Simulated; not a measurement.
Ni

Input file:

```
crystal:
  lattice:
    - [3.5342, 1.7671, 1.7671]
    - [1.7671, 3.5342, 1.7671]
    - [1.7671, 1.7671, 3.5342]
  atoms:
    - { symbol: Ni, position: [0.0, 0.0, 0.0], spin: 2.0 }
    - { symbol: Ni, position: [0.5, 0.5, 0.5], spin: 2.0 }
magnetization:
  spin_polarized: true
hamiltonian:
  xc: hse06
  pseudopotentials: { kind: paw }
basis:
  ecutwfc: 420
kpoints:
  mp_grid: { grid: [6, 6, 6] }
scf:
  occupations: { method: fermi_dirac, width: 0.1 }
  lower_state_search: "off"
output:
  forces: true
  stress: true
  write_density: true
  write_potential: true
  elf: true
  volumetric_format: npy
```

Command:

```sh
dft run input.yaml --threads 4 --pin off --max-ram 10240MiB --backend cpu --events-out ev --progress --plain --runs-dir out
```

Space group Fm-3m; computed pressure about −4 GPa in this cell; spin-polarised.

Level of theory: DFT, HSE06, PAW, plane waves, scalar-relativistic.

The density is the valence pseudo-density of a PAW calculation; it isn't the true density close to the nuclei.

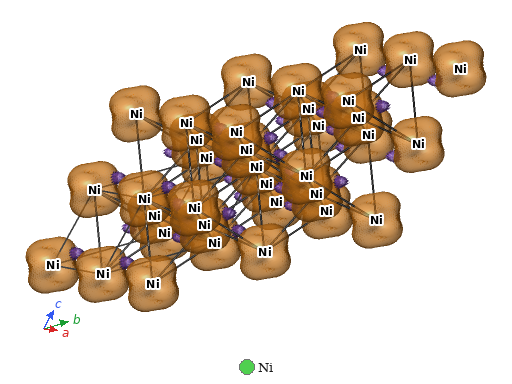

Figure 1. Isosurfaces of the spin density at +0.04 (orange) and −0.04 e/Å³ (purple), seen at an oblique angle. Sticks mark near contacts.

> Describe the spin distribution.

The spin density sits on Ni: +0.8 μB (×2) in one cell of 2 atoms: parallel moments (a ferromagnetic arrangement) in this solution. The cell of the calculation (2 atoms) carries 1.4 μB of net spin moment.

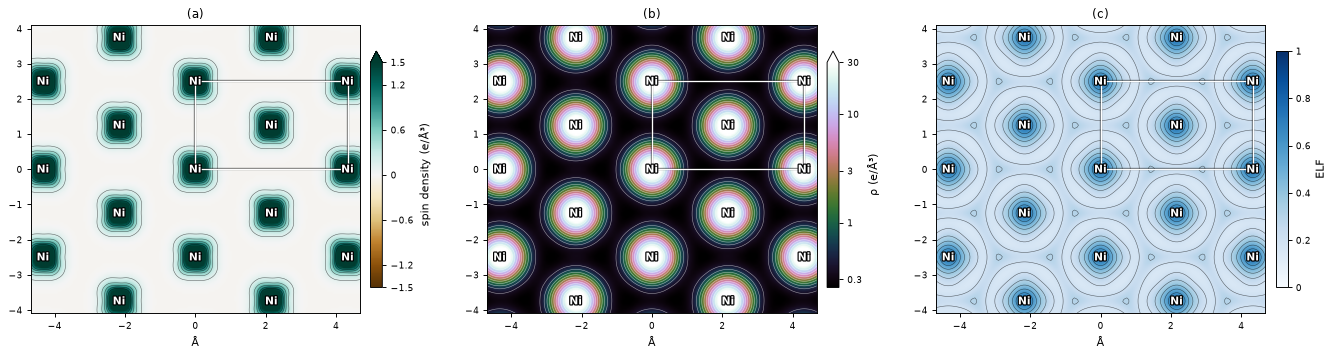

Figure 2. (a) spin density (up minus down); (b) valence pseudo-density; (c) ELF on the (110) plane of the calculation cell.

> Describe what can be read from this map.

Atoms in the plane: Ni. Ni–Ni (2.50 Å): ρ at the midpoint is about 0.31 e/Å³; the ELF is about 0.25 at the midpoint: no shared electron pair shows on this line. Between the atoms the lowest density in this plane is 0.25 e/Å³. The features right at Ni lie inside the PAW spheres, where the map follows smoothed inner orbitals and isn't to be read closely.

> Metal or insulator at this level of theory?

It is gapless in this calculation (a metal or semimetal).

The run behind this (2 atoms in its input) took 23 s of wall time on 4 threads of Arm Neoverse V2, with a peak memory of 0.89 GiB. The host was shared, so the time is rough. The program was a development build.
